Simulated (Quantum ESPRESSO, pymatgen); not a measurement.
# Cu2O (Cuprite): is the PBE cell converged?, part 2 of 2

The experiment: a structure determination of Cu2O (Cuprite) (doi:10.1107/S0108767389012596, 1990; from the Crystallography Open Database) gives coordinates of symmetry Pn-3m and, in the standard setting, a = 4.2685 Å; the temperature isn't stated. Of 1 other database entry left by a screen for date, conditions and known doubts (one for each paper, copies merged, outliers from papers on other subjects dropped), 1 agrees within 0.3 % on the edges; its volume differs by +0.1 %. The calculations give a static lattice, without the thermal and zero-point expansion that the measured cell holds, so a cell somewhat smaller than measured can be the better one. Before PBE is judged against this, how far do numerical settings move its result?

Plane-wave DFT relaxations.

So far. Step 2 (PBE, the base run (Quantum ESPRESSO, GBRV 1.5 …): PBE: volume error +2.4 %. Step 3 (PBE, k-mesh 3×3×3): PBE, k-mesh 3×3×3: volume error +2.7 %, against +2.4 % for PBE; the edges move by 0.09 % at most.

### 4. PBE, k-mesh 4×4×4

Level of this step: DFT, PBE, plane waves, GBRV 1.5 ultrasoft potentials, scalar-relativistic, no spin, cell and ions relaxed at zero pressure, no thermal or zero-point expansion (Quantum ESPRESSO).

This run takes the base input with another k-mesh, to see whether the cell has converged in Brillouin-zone sampling.

The input, pw.in:

```
&control
  calculation = 'vc-relax'
  pseudo_dir = './'
  outdir = './tmp'
  disk_io = 'none'
  tstress = .true.
  tprnfor = .true.
  forc_conv_thr = 3.89e-04
  etot_conv_thr = 1.0e-4
  nstep = 60
/
&system
  ibrav = 0
  nat = 6
  ntyp = 2
  ecutwfc = 40
  ecutrho = 240
  occupations = 'smearing'
  smearing = 'fd'
  degauss = 0.00367
/
&electrons
  conv_thr = 3.0e-08
  mixing_beta = 0.4
  electron_maxstep = 120
/
&ions
/
&cell
  press_conv_thr = 0.15
/
ATOMIC_SPECIES
  Cu 63.546 cu_pbe_v1.2.uspp.F.UPF
  O 15.999 o_pbe_v1.2.uspp.F.UPF
CELL_PARAMETERS angstrom
  4.26850000 0.00000000 0.00000000
  0.00000000 4.26850000 0.00000000
  0.00000000 0.00000000 4.26850000
ATOMIC_POSITIONS crystal
  Cu 0.25000000 0.25000000 0.25000000
  Cu 0.25000000 0.75000000 0.75000000
  Cu 0.75000000 0.75000000 0.25000000
  Cu 0.75000000 0.25000000 0.75000000
  O 0.00000000 0.00000000 0.00000000
  O 0.50000000 0.50000000 0.50000000
K_POINTS automatic
  4 4 4 0 0 0
```

Command:

```bash
> OMP_NUM_THREADS=1 mpirun -n 4 pw.x -nk 4 -in pw.in > pw.x.log
```

Output:

```text
[banner, memory and clock lines left out]
Program PWSCF v.7.5 starts

          URL

     Message from routine setup:
     using ibrav=0 with symmetry is DISCOURAGED, use correct ibrav instead

     G-vector sticks info

     bravais-lattice index     =            0
     lattice parameter (alat)  =       8.0663  a.u.
     unit-cell volume          =     524.8346 (a.u.)^3
     number of atoms/cell      =            6
[...]
Total force =     0.000000     Total SCF correction =     0.000000

     Computing stress (Cartesian axis) and pressure

          total   stress  (Ry/bohr**3)                   (kbar)     P=        2.05
[...]
0.00000000   0.00001397   0.00000000            0.00        2.05        0.00
   0.00000000   0.00000000   0.00001397            0.00        0.00        2.05

     Message from routine punch:
     Nothing written, as per user request (disk_io='none')

     [... timings left out ...]
[key lines of the parts left out:]
!    total energy              =   -1679.60679896 Ry
the Fermi energy is    10.3629 ev
convergence has been achieved in  23 iterations
```

Run time: 40 s. Hardware: 4 MPI ranks of Intel Xeon 6975P-C (Granite Rapids), shared host; peak memory 0.43 GiB; 2.7 min of CPU time.

Conventional cell: a = 4.3037 Å (+0.83 %); volume 13.286 Å³ an atom.

The last calculation, on a fresh basis, leaves +0.20 GPa. That residue limits the comparison, and a cutoff test may show a larger error.

PBE, k-mesh 4×4×4: volume error +2.5 %, against +2.4 % for PBE; the edges move by 0.03 % at most.

### 5. PBE, k-mesh 8×8×8

This run takes the base input with another k-mesh, to see whether the cell has converged in Brillouin-zone sampling.

Edit pw.in of step 4 so:

```diff
@@ -46,2 +46,2 @@
 K_POINTS automatic
-  4 4 4 0 0 0
+  8 8 8 0 0 0
```

Output:

```text
[banner, memory and clock lines left out]
Program PWSCF v.7.5 starts

          URL

     Message from routine setup:
     using ibrav=0 with symmetry is DISCOURAGED, use correct ibrav instead

     G-vector sticks info

     bravais-lattice index     =            0
     lattice parameter (alat)  =       8.0663  a.u.
     unit-cell volume          =     524.8346 (a.u.)^3
     number of atoms/cell      =            6
[...]
Total force =     0.000000     Total SCF correction =     0.000000

     Computing stress (Cartesian axis) and pressure

          total   stress  (Ry/bohr**3)                   (kbar)     P=        1.91
[...]
0.00000000   0.00001297   0.00000000            0.00        1.91        0.00
   0.00000000   0.00000000   0.00001297            0.00        0.00        1.91

     Message from routine punch:
     Nothing written, as per user request (disk_io='none')

     [... timings left out ...]
[key lines of the parts left out:]
!    total energy              =   -1679.60759815 Ry
the Fermi energy is    10.4004 ev
convergence has been achieved in  17 iterations
```

It took 76 s on 4 MPI ranks; peak memory 0.48 GiB; 5.1 min of CPU time.

Conventional cell: a = 4.3021 Å (+0.79 %); volume 13.271 Å³ an atom.

The last calculation, on a fresh basis, leaves +0.19 GPa. That residue limits the comparison, and a cutoff test may show a larger error.

PBE, k-mesh 8×8×8: volume error +2.4 %, against +2.4 % for PBE; the edges move by 0.01 % at most.

### 6. PBE, one more line

The next run changes the settings shown in the input.

Edit pw.in of step 5 so:

```diff
@@ -9,3 +9,3 @@
   etot_conv_thr = 1.0e-4
-  nstep = 60
+  nstep = 30
 /
@@ -20,2 +20,3 @@
   degauss = 0.00367
+  encut = 520
 /
@@ -46,2 +47,2 @@
 K_POINTS automatic
-  8 8 8 0 0 0
+  6 6 6 0 0 0
```

Output:

```text
[banner, memory and clock lines left out]
Program PWSCF v.7.5 starts

          URL

 %%%%%%%%%%%%%%%%%%%%%%%%%%%%%%%%%%%%%%%%%%%%%%%%%%%%%%%%%%%%%%%%%%%%%%%%%%%%%%
     Error in routine  read_namelists (1):
      bad line in namelist &system: "  encut = 520" (error could be in the previous line)
 %%%%%%%%%%%%%%%%%%%%%%%%%%%%%%%%%%%%%%%%%%%%%%%%%%%%%%%%%%%%%%%%%%%%%%%%%%%%%%

     stopping ...
MPI_ABORT was invoked on rank 3 in communicator MPI_COMM_WORLD
  Errorcode: 1

NOTE: invoking MPI_ABORT causes Open MPI to kill all MPI processes.
You may or may not see output from other processes, depending on
exactly when Open MPI kills them.

"abort". This may have caused other processes in the application to be
terminated by signals sent by prterun (as reported here).
```

Wall time 0.68 s (4 MPI ranks); peak memory 0.07 GiB.

The run ended with an error.

The program's message: “Error in routine  read_namelists (1): bad line in namelist &system: "  encut = 520" (error could be in the previous line)”

The fault put into the input: keyword of another program.

The parser knows no such key and stops before any work. The cure is to delete the line or use this program's own name for the setting.

### 7. All runs together

```csv
run,Δa (%),ΔV (%),wall time
PBE,+0.79,+2.4,54 s
"PBE, k-mesh 3×3×3",+0.88,+2.7,15 s
"PBE, k-mesh 4×4×4",+0.83,+2.5,40 s
"PBE, k-mesh 8×8×8",+0.79,+2.4,76 s
```

Quantum ESPRESSO times are on 4 MPI ranks of Intel Xeon 6975P-C (Granite Rapids), shared host.

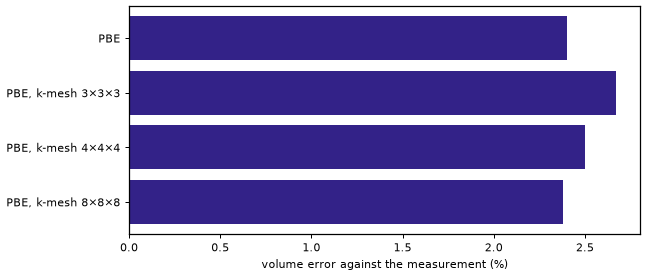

Volume error of each run; bars to the left are cells smaller than measured.

### 8. Outcome

```yaml
measured_volume: 12.962 Å³ an atom
pbe_base_settings: 13.273 Å³ an atom (+2.4 %)
range_over_the_runs_of_the_table: +2.4 to +2.7 %
```

In words: Among the runs of the table, settings move the PBE volume by 0.3 points at most (PBE, k-mesh 3×3×3) and single edges by 0.09 %, against a volume error of +2.4 % in the base run. A denser mesh moves no edge by more than 0.01 %; the cutoff wasn't tightened in the runs shown. Thermal and zero-point motion add to the measured volume, from a few tenths of a percent in stiff or open networks to a few percent in soft salts, soft metals and crystals of the lightest elements. A static lattice lacks it, so the fair target lies below the measured volume, by an amount that wasn't calculated. The series held 10 more runs that this account leaves out, of which 1 used unsound settings on purpose and 3 others didn't finish. Their results may lie outside the ranges given here.

[Logs are printed without paths, hosts, clocks, repeated set-up lines and the standing remarks that a program may print on its own settings, such as how far it seeks lower states.]

[Hosts, paths, dates, database ids (printed as entryN), source tags and the programs' standing remarks are cut or masked in the printed files.]

[Quantum ESPRESSO's closing line is left out.]
